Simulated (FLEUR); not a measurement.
**A series of single points on Zn**

System: Zn (Fm-3m, 1 atom in the cell).
Method: Kohn-Sham DFT of a periodic cell, PBEsol, all-electron, no spin polarisation (FLEUR MaX-R8.1 (later development tree)).

The 7 runs differ only in the geometry, by an even scaling of the cell at fixed fractional positions. The structure derives from a Materials Project entry.

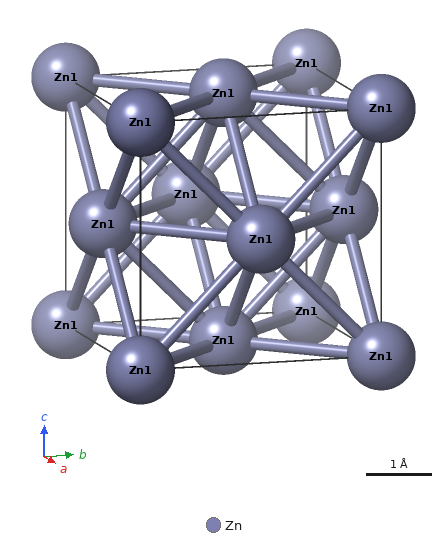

Figure 1. The structure of run 4 (ball-and-stick view of the cell 4 times as large as that of the calculation, set on its symmetry axes, seen slightly off an axis; atoms are numbered from 1 in the order of the input). An atom can appear more than once, as a periodic image.

**Input of run 4**
```
<?xml version="1.0" encoding="UTF-8" standalone="no"?>
<fleurInput fleurInputVersion="0.39">
   <comment>
      Zn                                                                                                  
   </comment>
   <calculationSetup>
      <cutoffs Kmax="4.12" Gmax="12.8" GmaxXC="12.8" numbands="0"/>
      <scfLoop itmax="60" minDistance="0.00001" maxIterBroyd="15" imix="Anderson" alpha="0.05" precondParam="0.0" spinf="2.0" sdNocoIR="T"/>
      <coreElectrons ctail="T" frcor="F" kcrel="0" coretail_lmax="0"/>
      <xcFunctional name="PBEs" relativisticCorrections="F"/>
      <magnetism jspins="1"/>
      <soc l_soc="F" theta="0.0" phi="0.0" spav="F"/>
      <expertModes spex="0" secvar="F"/>
      <geometryOptimization l_f="T" forcealpha="1.0" forcemix="BFGS" epsdisp="0.0005" epsforce="0.0002"/>
      <ldaU l_linMix="F" mixParam="0.05" spinf="1.0"/>
   </calculationSetup>
   <cell>
      <bzIntegration valenceElectrons="20.0" mode="hist" fermiSmearingEnergy="0.00183747">
         <kPointListSelection listName="default-1"/>
         <!-- k-points included here -->
         <xi:include xmlns:xi="http://www.w3.org/2001/XInclude" href="kpts.xml"> </xi:include>
      </bzIntegration>
      <!-- symmetry operations included here -->
      <xi:include xmlns:xi="http://www.w3.org/2001/XInclude" href="sym.xml"> </xi:include>
      <bulkLattice scale="1.0">
         <bravaisMatrix>
            <row-1>    0.0000000000000000     3.7128885361870894     3.7128885361870894</row-1>
            <row-2>    3.7128885361870894     0.0000000000000000     3.7128885361870894</row-2>
            <row-3>    3.7128885361870894     3.7128885361870894     0.0000000000000000</row-3>
         </bravaisMatrix>
      </bulkLattice>
   </cell>
   <atomSpecies>
      <species name="Zinc (Zn)" element="Zn" atomicNumber="30">
         <mtSphere radius="2.38" gridPoints="803" logIncrement="0.015"/>
         <atomicCutoffs lmax="10" lnonsphr="10"/>
         <electronConfig flipSpins="F">
            <coreConfig>(1s1/2) (2s1/2) (2p1/2) (2p3/2)</coreConfig>
            <valenceConfig>(3s1/2) (3p1/2) (3p3/2) (4s1/2) (3d3/2) (3d5/2)</valenceConfig>
         </electronConfig>
         <energyParameters s="4" p="4" d="3" f="4"/>
         <lo type="SCLO" l="0" n="3" eDeriv="0"/>
         <lo type="SCLO" l="1" n="3" eDeriv="0"/>
         <lo type="SCLO" l="1" n="3" eDeriv="1"/>
         <lo type="HELO" l="2" n="4" eDeriv="0"/>
         <lo type="HELO" l="2" n="4" eDeriv="1"/>
         <lo type="SCLO" l="3" n="4" eDeriv="2"/>
      </species>
   </atomSpecies>
   <atomGroups>
      <atomGroup species="Zinc (Zn)">
         <relPos label="                   1">.0000000000 .0000000000 .0000000000</relPos>
         <force calculate="T" relaxXYZ="TTT"/>
      </atomGroup>
   </atomGroups>
   <output dos="F" band="F" slice="F">
      <checks vchk="F" cdinf="F"/>
      <bandDOS minEnergy="-.5*Htr" maxEnergy="0.5*Htr" sigma="0.015" storeEVData="T"/>
      <vacuumDOS vacdos="F" integ="F" star="F" nstars="0" locx1="0.0" locy1="0.0" locx2="0.0" locy2="0.0" nstm="0" tworkf="0.0"/>
      <unfoldingBand unfoldBand="F" supercellX="1" supercellY="1" supercellZ="1"/>
      <plotting iplot="0" polar="F">
         <plot TwoD="T" vec1="  1.0  0.0  0.0" vec2="  0.0  1.0  0.0" vec3="  0.0  0.0  1.0" zero="  0.0  0.0  0.0" file="plot"/>
      </plotting>
      <chargeDensitySlicing numkpt="0" minEigenval="0.0" maxEigenval="0.0" nnne="0" pallst="F"/>
      <specialOutput eonly="F"/>
      <moessbauerParams electricFieldGradient="T" isomerShift="T" coreHyperfine="T" valenceHyperfine="T"/>
      <magneticCircularDichroism mcd="F" energyLo="-10.0" energyUp="0.0"/>
   </output>
  <!-- We include the file relax.xml here to enable relaxations (see documentation) -->
  <xi:include xmlns:xi="http://www.w3.org/2001/XInclude" href="relax.xml"> <xi:fallback/> </xi:include>
</fleurInput>
```

Command:
```bash
inpgen -f crystal.txt -profile fastHighL; fleur_MPI
```

Lattice vectors (Å) and fractional positions of run 4:
```
   0.000000    1.964776    1.964776
   1.964776    0.000000    1.964776
   1.964776    1.964776    0.000000
Zn  0.000000  0.000000  0.000000
```

Run 3 has the same physical settings and fractional positions; its lattice vectors (Å) are:
```
   0.000000    1.951589    1.951589
   1.951589    0.000000    1.951589
   1.951589    1.951589    0.000000
```

**Results, with one run withheld**

| run | volume per atom (Å³) | free energy per atom, from the lowest run given (meV) |
| --- | --- | --- |
| 1 | 14.259 | 0.00 |
| 2 | 14.563 | 3.41 |
| 3 | 14.866 | ? |
| 4 | 15.169 | 18.31 |
| 5 | 15.473 | 29.23 |
| 6 | 15.776 | 41.98 |
| 7 | 16.080 | 56.42 |

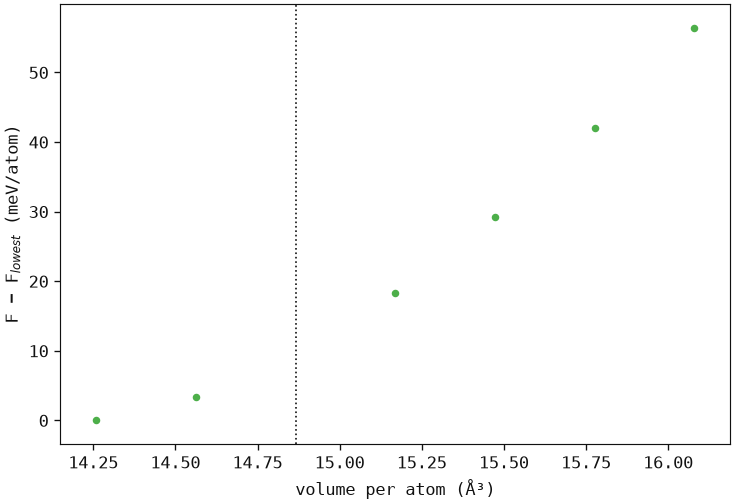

Figure 2. Free energy per atom of the runs given; the dotted line marks run 3.

Estimate the energy of run 3 from the others.

A cubic polynomial in V^(−2/3) (the Birch–Murnaghan form), fitted to the 6 runs given, misses them by at most 0.01 meV per atom. With x = V^(−2/3) − 0.16299 Å⁻², it reads F = 19.241 − 4628.1 x + 2.6267e+05 x² + 1.0046e+06 x³ (meV per atom). At run 3 it gives 9.62 meV per atom, and the run itself gives 9.63. The fit has no minimum inside this range.

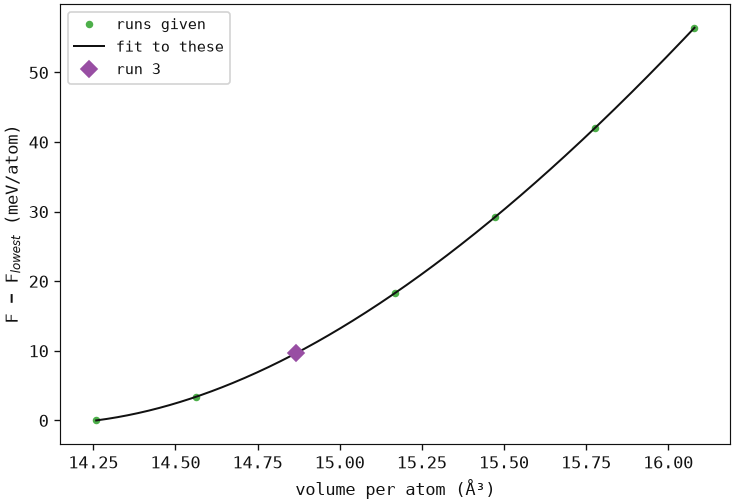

Figure 3. The fit and the withheld run.

**Output (run 3)**
```
Welcome to FLEUR        (www.flapw.de)
      MaX-Release 8.1          (www.max-centre.eu)

 ========== k-point set info ==========
 Selected k-point list: default-1
 k-point list type: mesh
 12 x 12 x 12
 Number of k points: 72

 ------------Calculation Setup---------------------------
 Number of MPI-tasks      :            1
 Number of PE/node        :            1
 Number of OMP-threads    :            1
 Most efficient MPI parallelization for:
           1           2           3           4           6           8           9          12          18          24          36          72
 Additional eigenvalue parallelization possible
 Number of basis functions:          169
 Approximate size of matrices (H+S) per k-point:         0.000 GB
 --------------------------------------------------------

 Iteration:     1   Distance:      10.21740559 me/bohr^3

 Iteration:     2   Distance:       8.31086565 me/bohr^3

 Iteration:     3   Distance:       3.66001569 me/bohr^3

 Iteration:     4   Distance:       2.58334350 me/bohr^3

 Iteration:     5   Distance:       2.22999136 me/bohr^3

 Iteration:     6   Distance:       0.27206391 me/bohr^3

 Iteration:     7   Distance:       0.33591605 me/bohr^3

 Iteration:     8   Distance:       0.00765392 me/bohr^3

 Iteration:     9   Distance:       0.00956633 me/bohr^3

 Iteration:    10   Distance:       0.00071538 me/bohr^3

 Iteration:    11   Distance:       0.00031241 me/bohr^3

 Iteration:    12   Distance:       0.00001785 me/bohr^3

 Iteration:    13   Distance:       0.00000293 me/bohr^3

 ********************************************************************
 Run finished successfully
 Stop message:
   all done
 ********************************************************************
```

Wall time of the runs: PBEsol equation of state (6 runs), 8.6 to 10 s each; PBEsol single point, 18 s. They ran on one thread of AMD EPYC 9R45 (Zen 5). The times give a sense of scale, and aren't a controlled comparison. The hosts were shared, so the times are rough.
